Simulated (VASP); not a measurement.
# ZnCu: phonons from a supercell, part 2 of 3

Wanted: whether ZnCu is dynamically stable, and its vibrational spectrum. The start is a cell from a database of measured crystal structures.

VASP 6.6.1; PBEsol; plane waves and PAW (Zn, Cu).

So far. Step 2 (Relax the host): The run ended after 3 ionic steps, 0.016 eV below its first step, once forces and stress met EDIFFG = -0.02. The relaxed cell has a = 2.907 Å (conventional setting).

### 3. Tight relaxation

Force constants are second derivatives, so residual forces and stress must first be far smaller than in an ordinary relaxation. Mesh or cutoff differ from the step before, as the input shows, which can move the cell too.

The input, INCAR:

```
SYSTEM = ZnCu
PREC = Accurate
ENCUT = 360
EDIFF = 1E-08
NELM = 120
ISMEAR = 1
SIGMA = 0.2
LREAL = .FALSE.
ALGO = Fast
GGA = PS
NBANDS = 17
LASPH = .TRUE.
LORBIT = 11
LWAVE = .FALSE.
LCHARG = .FALSE.
KPAR = 4
IBRION = 1
NSW = 30
ISIF = 3
EDIFFG = -0.002
POTIM = 0.4
```

The input, POSCAR:

```
ZnCu
1.0
    2.9065787539      0.0000000000      0.0000000000
    0.0000000000      2.9065787539      0.0000000000
    0.0000000000      0.0000000000      2.9065787539
Zn Cu
1 1
Direct
    0.5000000000      0.5000000000      0.5000000000
    0.0000000000      0.0000000000      0.0000000000
```

The input, KPOINTS:

```
Automatic mesh
0
Gamma
11 11 11
0 0 0
```

The projector-augmented-wave data sets are Zn and Cu (PBE family, release 64).

The run is started by

```console
mpirun -np 4 vasp_std
```

The program printed:

```text
[banner, memory and clock lines left out]
running    4 mpi-ranks, on    1 nodes
 distrk:  each k-point on    1 cores,    4 groups
 distr:  one band on    1 cores,    1 groups

 POSCAR found type information on POSCAR ZnCu
 POSCAR found :  2 types and       2 ions
 [... a notice as in an earlier step ...]

 LDA part: xc-table for (Slater+PW92), standard interpolation
 POSCAR, INCAR and KPOINTS ok, starting setup
 FFT: planning ... GRIDC
 FFT: planning ... GRID_SOFT
 FFT: planning ... GRID
 WAVECAR not read
 entering main loop
       N       E                     dE             d eps       ncg     rms          rms(c)
DAV:   1     0.973483574021E+02    0.97348E+02   -0.90539E+03  2008   0.176E+03
DAV:   2    -0.436403794711E+01   -0.10171E+03   -0.98105E+02  1915   0.273E+02
DAV:   3    -0.742804368204E+01   -0.30640E+01   -0.30493E+01  2251   0.619E+01
DAV:   4    -0.744894231402E+01   -0.20899E-01   -0.20894E-01  2229   0.467E+00
DAV:   5    -0.744921540595E+01   -0.27309E-03   -0.27307E-03  2281   0.559E-01    0.106E+01
RMM:   6    -0.719248128270E+01    0.25673E+00   -0.11227E+01  1904   0.562E+01    0.708E+00
RMM:   7    -0.611519723147E+01    0.10773E+01   -0.29989E+00  1911   0.278E+01    0.262E+00
RMM:   8    -0.611003271581E+01    0.51645E-02   -0.34392E-02  1920   0.295E+00    0.118E+00
RMM:   9    -0.610434577378E+01    0.56869E-02   -0.14591E-02  1912   0.198E+00    0.275E-01
RMM:  10    -0.610343543756E+01    0.91034E-03   -0.73386E-03  1918   0.111E+00    0.879E-02
RMM:  11    -0.610351938688E+01   -0.83949E-04   -0.13930E-03  1999   0.427E-01    0.264E-02
RMM:  12    -0.610354930090E+01   -0.29914E-04   -0.27651E-04  2103   0.149E-01    0.377E-02
RMM:  13    -0.610409015546E+01   -0.54085E-03   -0.10554E-03  2073   0.400E-01    0.182E-01
RMM:  14    -0.610442700245E+01   -0.33685E-03   -0.16736E-04  1919   0.164E-01    0.229E-01
RMM:  15    -0.610354814742E+01    0.87886E-03   -0.21446E-03  2204   0.700E-01    0.994E-03
RMM:  16    -0.610354735833E+01    0.78910E-06   -0.36430E-05  1922   0.727E-02    0.603E-03
RMM:  17    -0.610354652600E+01    0.83233E-06   -0.50011E-06  1920   0.375E-02    0.509E-03
RMM:  18    -0.610354627039E+01    0.25561E-06   -0.95551E-07  1922   0.102E-02    0.232E-03
RMM:  19    -0.610354636612E+01   -0.95733E-07   -0.19273E-07  1757   0.547E-03    0.327E-03
RMM:  20    -0.610354616242E+01    0.20370E-06   -0.25048E-07  1644   0.658E-03    0.706E-04
RMM:  21    -0.610354615363E+01    0.87848E-08   -0.60313E-08  1583   0.201E-03
   1 F= -.61035462E+01 E0= -.61034156E+01  d E =-.610355E+01
 BRION: g(F)=  0.000E+00 g(S)=  0.160E-03
 bond charge predicted
       N       E                     dE             d eps       ncg     rms          rms(c)
DAV:   1    -0.610745098338E+01   -0.39048E-02   -0.45451E-02  2242   0.485E+00    0.482E-01
RMM:   2    -0.610485077452E+01    0.26002E-02   -0.16174E-02  1904   0.210E+00    0.251E-01
RMM:   3    -0.610387186216E+01    0.97891E-03   -0.38911E-03  1918   0.107E+00    0.151E-01
RMM:   4    -0.610364588256E+01    0.22598E-03   -0.20709E-04  1956   0.206E-01    0.495E-02
RMM:   5    -0.610359597943E+01    0.49903E-04   -0.77617E-05  1916   0.138E-01    0.145E-02
RMM:   6    -0.610359274915E+01    0.32303E-05   -0.33737E-05  1915   0.827E-02    0.637E-03
RMM:   7    -0.610359309079E+01   -0.34164E-06   -0.70055E-06  2014   0.330E-02    0.226E-03
RMM:   8    -0.610359328717E+01   -0.19638E-06   -0.17165E-06  2037   0.121E-02    0.238E-03
RMM:   9    -0.610359325948E+01    0.27692E-07   -0.36152E-07  1902   0.872E-03    0.937E-04
RMM:  10    -0.610359329852E+01   -0.39041E-07   -0.15091E-07  1878   0.425E-03    0.751E-04
RMM:  11    -0.610359329960E+01   -0.10732E-08   -0.27411E-08  1380   0.202E-03
   2 F= -.61035933E+01 E0= -.61034577E+01  d E =-.471460E-04
[...]
3 F= -.61035994E+01 E0= -.61034650E+01  d E =-.610004E-05
[...]
4 F= -.61035985E+01 E0= -.61034637E+01  d E =0.922164E-06
 BRION: g(F)=  0.504E-65 g(S)=  0.235E-05 retain N=  1 mean eig= 0.28
 eig:   0.284
 bond charge predicted
       N       E                     dE             d eps       ncg     rms          rms(c)
DAV:   1    -0.610360357843E+01   -0.51088E-05   -0.54305E-05  2006   0.167E-01    0.168E-02
RMM:   2    -0.610360059189E+01    0.29865E-05   -0.19878E-05  1904   0.738E-02    0.882E-03
RMM:   3    -0.610359930635E+01    0.12855E-05   -0.48043E-06  1919   0.375E-02    0.519E-03
RMM:   4    -0.610359907470E+01    0.23165E-06   -0.23582E-07  1888   0.701E-03    0.171E-03
RMM:   5    -0.610359904368E+01    0.31016E-07   -0.90969E-08  1902   0.478E-03    0.504E-04
RMM:   6    -0.610359903593E+01    0.77462E-08   -0.38400E-08  1610   0.278E-03
   5 F= -.61035990E+01 E0= -.61034644E+01  d E =-.558466E-06
 BRION: g(F)=  0.665E-65 g(S)=  0.273E-08 retain N=  1 mean eig= 0.27
 eig:   0.275
 reached required accuracy - stopping structural energy minimisation
```

It took 21 s on 4 MPI ranks of Intel Xeon Platinum 8488C (Sapphire Rapids), shared host; peak memory 0.52 GiB; 79 s of CPU time.

OUTCAR, selected parts (step 3):

```text
  LATTYP: Found a simple cubic cell.
 ALAT       =     2.9065787539

The static configuration has the point symmetry O_h .

 Found     56 irreducible k-points:

   dimension x,y,z NGX =    18 NGY =   18 NGZ =   18
   dimension x,y,z NGXF=    36 NGYF=   36 NGZF=   36

   ENCUT  =  360.0 eV  26.46 Ry    5.14 a.u.   4.50  4.50  4.50*2*pi/ulx,y,z

   NELECT =      23.0000    total number of electrons

 E-fermi :   5.6380

 k-point     1 :       0.0000    0.0000    0.0000
  band No.  band energies     occupation
    ...
      7       2.0459      2.00000
      8       2.0459      2.00000
      9       2.9285      2.00000
     10       2.9285      2.00000
     11       2.9285      2.00000
     12      12.0424      0.00000
     13      12.0424      0.00000
     14      12.0424      0.00000
     15      17.2205      0.00000
     16      17.2205      0.00000
    ...

 k-point     2 :       0.0909    0.0000    0.0000
  band No.  band energies     occupation
    ...
      7       2.0350      2.00000
      8       2.0600      2.00000
      9       2.8746      2.00000
     10       2.8746      2.00000
     11       2.9218      2.00000
     12      10.7110      0.00000
     13      12.2789      0.00000
     14      12.2789      0.00000
     15      17.3007      0.00000
     16      17.8836      0.00000
    ...

  Total        0.0002171      0.0002171      0.0002171      0.0000000     -0.0000000      0.0000000
  in kB        0.0141292      0.0141292      0.0141292      0.0000000     -0.0000000      0.0000000
  external PRESSURE =       0.0141292 kB  Pullay stress =       0.0000000 kB

  energy-cutoff  :      360.00
  volume of cell :       24.62
      direct lattice vectors                 reciprocal lattice vectors
     2.908971243 -0.000000000  0.000000000     0.343764141 -0.000000000 -0.000000000
     0.000000000  2.908971243  0.000000000     0.000000000  0.343764141  0.000000000
     0.000000000 -0.000000000  2.908971243    -0.000000000 -0.000000000  0.343764141

 POSITION                                       TOTAL-FORCE (eV/Angst)
 -----------------------------------------------------------------------------------
      1.45449      1.45449      1.45449        -0.000000     -0.000000      0.000000
      0.00000      0.00000      0.00000         0.000000      0.000000      0.000000
 -----------------------------------------------------------------------------------
    total drift:                                0.000000     -0.000000      0.000000

  FREE ENERGIE OF THE ION-ELECTRON SYSTEM (eV)
  ---------------------------------------------------
  free  energy   TOTEN  =        -6.1035990359 eV

  energy  without entropy=       -6.1031950473  energy(sigma->0) =       -6.10346437

 total charge
# of ion       s       p       d       tot
------------------------------------------
    1        0.591   0.559   9.735  10.885
    2        0.439   0.412   9.174  10.025
--------------------------------------------------
tot          1.030   0.971  18.910  20.911

[... 4 parts as in an earlier step ...]

[... 6 further parts left out ...]
```

CONTCAR:

```
ZnCu
   1.00000000000000
     2.9089712431384838   -0.0000000000000000    0.0000000000000000
     0.0000000000000000    2.9089712431384838    0.0000000000000000
     0.0000000000000000   -0.0000000000000000    2.9089712431384838
  Zn              Cu
     1     1
Direct
     0.5000000000000000    0.5000000000000000    0.5000000000000000
     0.0000000000000000    0.0000000000000000    0.0000000000000000
```

Little changed from the start: no atom moved by 0.005 Å and no cell edge by 0.1 %.

Numbers from this step:

```yaml
electronic_steps: 53
free_energy_toten: -6.104 eV
energy_at_zero_smearing: -6.103 eV
fermi_energy: 5.638 eV
pressure: 0.001413 GPa
```

The run ended after 5 ionic steps, 0.000 eV below its first step, once forces and stress met EDIFFG = -0.002.

### 4. Force constants in the supercell

System of this step: ZnCu. The cell holds 54 atoms: 27 Zn and 27 Cu. Its edges and angles: a = 8.727 Å, b = 8.727 Å, c = 8.727 Å, α = 90.0°, β = 90.0°, γ = 90.0°. It derives from ZnCu.

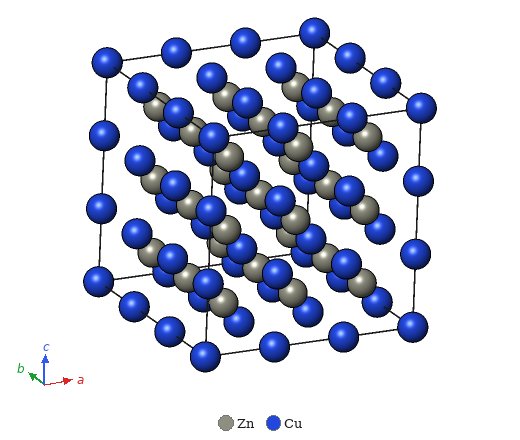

The cell of this step (zinc grey, copper blue). Some periodic images of atoms are drawn too.

Each independent atom is moved by 0.015 Å both ways; the forces give the force constants out to half the supercell.

The input, INCAR:

```
SYSTEM = ZnCu
PREC = Accurate
ENCUT = 360
EDIFF = 1E-07
NELM = 120
ISMEAR = 1
SIGMA = 0.2
LREAL = Auto
ALGO = Fast
GGA = PS
NBANDS = 360
LASPH = .TRUE.
LWAVE = .FALSE.
LCHARG = .FALSE.
KPAR = 4
IBRION = 6
NSW = 1
NFREE = 2
POTIM = 0.015
ISIF = 0
ADDGRID = .TRUE.
```

The input, POSCAR:

```
ZnCu
1.0
    8.7269137293      0.0000000000      0.0000000000
    0.0000000000      8.7269137293      0.0000000000
    0.0000000000      0.0000000000      8.7269137293
Zn Cu
27 27
Direct
    0.1666666667      0.1666666667      0.1666666667
    0.1666666667      0.1666666667      0.5000000000
    0.1666666667      0.1666666667      0.8333333333
    0.1666666667      0.5000000000      0.1666666667
    0.1666666667      0.5000000000      0.5000000000
    0.1666666667      0.5000000000      0.8333333333
    0.1666666667      0.8333333333      0.1666666667
    0.1666666667      0.8333333333      0.5000000000
    0.1666666667      0.8333333333      0.8333333333
    0.5000000000      0.1666666667      0.1666666667
    0.5000000000      0.1666666667      0.5000000000
    0.5000000000      0.1666666667      0.8333333333
    0.5000000000      0.5000000000      0.1666666667
    0.5000000000      0.5000000000      0.5000000000
    0.5000000000      0.5000000000      0.8333333333
    0.5000000000      0.8333333333      0.1666666667
    0.5000000000      0.8333333333      0.5000000000
    0.5000000000      0.8333333333      0.8333333333
    0.8333333333      0.1666666667      0.1666666667
    0.8333333333      0.1666666667      0.5000000000
    0.8333333333      0.1666666667      0.8333333333
    0.8333333333      0.5000000000      0.1666666667
    0.8333333333      0.5000000000      0.5000000000
    0.8333333333      0.5000000000      0.8333333333
    0.8333333333      0.8333333333      0.1666666667
    0.8333333333      0.8333333333      0.5000000000
    0.8333333333      0.8333333333      0.8333333333
    0.0000000000      0.0000000000      0.0000000000
    0.0000000000      0.0000000000      0.3333333333
    0.0000000000      0.0000000000      0.6666666667
    0.0000000000      0.3333333333      0.0000000000
    0.0000000000      0.3333333333      0.3333333333
    0.0000000000      0.3333333333      0.6666666667
    0.0000000000      0.6666666667      0.0000000000
    0.0000000000      0.6666666667      0.3333333333
    0.0000000000      0.6666666667      0.6666666667
    0.3333333333      0.0000000000      0.0000000000
    0.3333333333      0.0000000000      0.3333333333
    0.3333333333      0.0000000000      0.6666666667
    0.3333333333      0.3333333333      0.0000000000
    0.3333333333      0.3333333333      0.3333333333
    0.3333333333      0.3333333333      0.6666666667
    0.3333333333      0.6666666667      0.0000000000
    0.3333333333      0.6666666667      0.3333333333
    0.3333333333      0.6666666667      0.6666666667
    0.6666666667      0.0000000000      0.0000000000
    0.6666666667      0.0000000000      0.3333333333
    0.6666666667      0.0000000000      0.6666666667
    0.6666666667      0.3333333333      0.0000000000
    0.6666666667      0.3333333333      0.3333333333
    0.6666666667      0.3333333333      0.6666666667
    0.6666666667      0.6666666667      0.0000000000
    0.6666666667      0.6666666667      0.3333333333
    0.6666666667      0.6666666667      0.6666666667
```

The input, KPOINTS:

```
Automatic mesh
0
Gamma
4 4 4
0 0 0
```

The run is started by

```console
mpirun -np 4 vasp_std
```

The program printed:

```text
[banner, memory and clock lines left out]
running    4 mpi-ranks, on    1 nodes
 distrk:  each k-point on    1 cores,    4 groups
 distr:  one band on    1 cores,    1 groups

 POSCAR found type information on POSCAR ZnCu
 POSCAR found :  2 types and      54 ions
 [... a notice as in an earlier step ...]

 LDA part: xc-table for (Slater+PW92), standard interpolation
 POSCAR, INCAR and KPOINTS ok, starting setup
 FFT: planning ... GRIDC
 FFT: planning ... GRID_SOFT
 FFT: planning ... GRID
 WAVECAR not read
 entering main loop
       N       E                     dE             d eps       ncg     rms          rms(c)
DAV:   1     0.587181530898E+04    0.58718E+04   -0.19974E+05  7200   0.231E+03
DAV:   2     0.970024591739E+03   -0.49018E+04   -0.47589E+04  7200   0.600E+02
DAV:   3    -0.126211590259E+03   -0.10962E+04   -0.10405E+04  7200   0.271E+02
DAV:   4    -0.199128303304E+03   -0.72917E+02   -0.70735E+02  8384   0.892E+01
DAV:   5    -0.200840127955E+03   -0.17118E+01   -0.16988E+01  9128   0.141E+01    0.550E+01
RMM:   6    -0.191738010183E+03    0.91021E+01   -0.50826E+02  7200   0.904E+01    0.349E+01
RMM:   7    -0.164605324152E+03    0.27133E+02   -0.15067E+02  7210   0.477E+01    0.123E+01
RMM:   8    -0.164641603117E+03   -0.36279E-01   -0.28241E+00  7445   0.502E+00    0.651E+00
RMM:   9    -0.164543924631E+03    0.97678E-01   -0.11226E+00  7282   0.283E+00    0.103E+00
RMM:  10    -0.164539931868E+03    0.39928E-02   -0.26049E-01  7401   0.138E+00    0.457E-01
RMM:  11    -0.164543225837E+03   -0.32940E-02   -0.42400E-02  7769   0.500E-01    0.382E-01
RMM:  12    -0.164541814149E+03    0.14117E-02   -0.11807E-02  7490   0.335E-01    0.168E-01
RMM:  13    -0.164542551342E+03   -0.73719E-03   -0.93944E-03  7206   0.306E-01    0.180E-01
RMM:  14    -0.164541781627E+03    0.76972E-03   -0.20729E-03  7237   0.174E-01    0.668E-02
RMM:  15    -0.164541798704E+03   -0.17077E-04   -0.59043E-04  7572   0.601E-02    0.301E-02
RMM:  16    -0.164541804263E+03   -0.55587E-05   -0.92575E-05  8929   0.220E-02    0.281E-02
RMM:  17    -0.164541801618E+03    0.26442E-05   -0.13389E-05  7956   0.914E-03    0.224E-02
RMM:  18    -0.164541795653E+03    0.59653E-05   -0.44289E-06  7591   0.607E-03    0.776E-03
RMM:  19    -0.164541795408E+03    0.24510E-06   -0.15099E-06  6814   0.349E-03    0.884E-03
RMM:  20    -0.164541793713E+03    0.16953E-05   -0.25043E-06  6931   0.465E-03    0.421E-03
RMM:  21    -0.164541793347E+03    0.36595E-06   -0.74922E-07  5767   0.232E-03    0.235E-03
RMM:  22    -0.164541793249E+03    0.97323E-07   -0.20529E-07  4610   0.115E-03
   1 F= -.16454179E+03 E0= -.16454948E+03  d E =0.230584E-01
 Found     2 degrees of freedom:
 Finite differences POTIM= 0.01500 DOF=   2
 bond charge predicted
       N       E                     dE             d eps       ncg     rms          rms(c)
DAV:   1    -0.164540220350E+03    0.15730E-02   -0.11123E+00 13384   0.172E+00    0.442E-02
RMM:   2    -0.164540786464E+03   -0.56611E-03   -0.58633E-03 13244   0.264E-01    0.240E-02
RMM:   3    -0.164541057725E+03   -0.27126E-03   -0.25171E-03 13095   0.102E-01    0.273E-02
RMM:   4    -0.164541065360E+03   -0.76344E-05   -0.18763E-04 14040   0.455E-02    0.136E-02
RMM:   5    -0.164541067134E+03   -0.17743E-05   -0.63911E-05 13791   0.192E-02    0.120E-02
RMM:   6    -0.164541064272E+03    0.28616E-05   -0.14826E-05 13804   0.105E-02    0.231E-03
RMM:   7    -0.164541064591E+03   -0.31806E-06   -0.40720E-06 13447   0.546E-03    0.193E-03
RMM:   8    -0.164541064491E+03    0.99870E-07   -0.77568E-07 10395   0.251E-03
   2 F= -.16454106E+03 E0= -.16454875E+03  d E =0.230560E-01
[...]
3 F= -.16454106E+03 E0= -.16454875E+03  d E =0.230561E-01
[...]
4 F= -.16454117E+03 E0= -.16454886E+03  d E =0.230568E-01
 Finite differences progress:
  Degree of freedom:   2/  2
  Displacement:        1/  2
  Total:               3/  4
 bond charge predicted
       N       E                     dE             d eps       ncg     rms          rms(c)
DAV:   1    -0.164536963880E+03    0.42056E-02   -0.39817E+00 13360   0.277E+00    0.181E-01
RMM:   2    -0.164540298671E+03   -0.33348E-02   -0.39022E-02 13074   0.630E-01    0.199E-01
RMM:   3    -0.164541418573E+03   -0.11199E-02   -0.17614E-02 15112   0.292E-01    0.113E-01
RMM:   4    -0.164541302402E+03    0.11617E-03   -0.15592E-03 14737   0.899E-02    0.769E-02
RMM:   5    -0.164541191618E+03    0.11078E-03   -0.48810E-04 14530   0.641E-02    0.454E-02
RMM:   6    -0.164541168655E+03    0.22963E-04   -0.18511E-04 14155   0.432E-02    0.128E-02
RMM:   7    -0.164541169870E+03   -0.12154E-05   -0.49902E-05 15103   0.156E-02    0.611E-03
RMM:   8    -0.164541169501E+03    0.36891E-06   -0.51215E-06 12839   0.534E-03    0.371E-03
RMM:   9    -0.164541169709E+03   -0.20748E-06   -0.41493E-06 12485   0.478E-03    0.342E-03
RMM:  10    -0.164541169417E+03    0.29178E-06   -0.81021E-07 10128   0.336E-03    0.546E-04
RMM:  11    -0.164541169436E+03   -0.19165E-07   -0.23596E-07  8182   0.105E-03
   5 F= -.16454117E+03 E0= -.16454886E+03  d E =0.230568E-01
 Finite differences progress:
  Degree of freedom:   2/  2
  Displacement:        2/  2
  Total:               4/  4
```

Wall time 1.6 h (4 MPI ranks); peak memory 11 GiB; 6.3 h of CPU time.

[end of part 2 of 3]

[Lines on the potential files, build, host, timing and source positions are cut from VASP's logs without a mark.]

[Logs are printed without paths, hosts, clocks, repeated set-up lines and the standing remarks that a program may print on its own settings, such as how far it seeks lower states.]

[Hosts, paths, dates, database ids (printed as entryN), source tags and the programs' standing remarks are cut or masked in the printed files.]

[Runs that stopped without an error message from VASP are left out.]
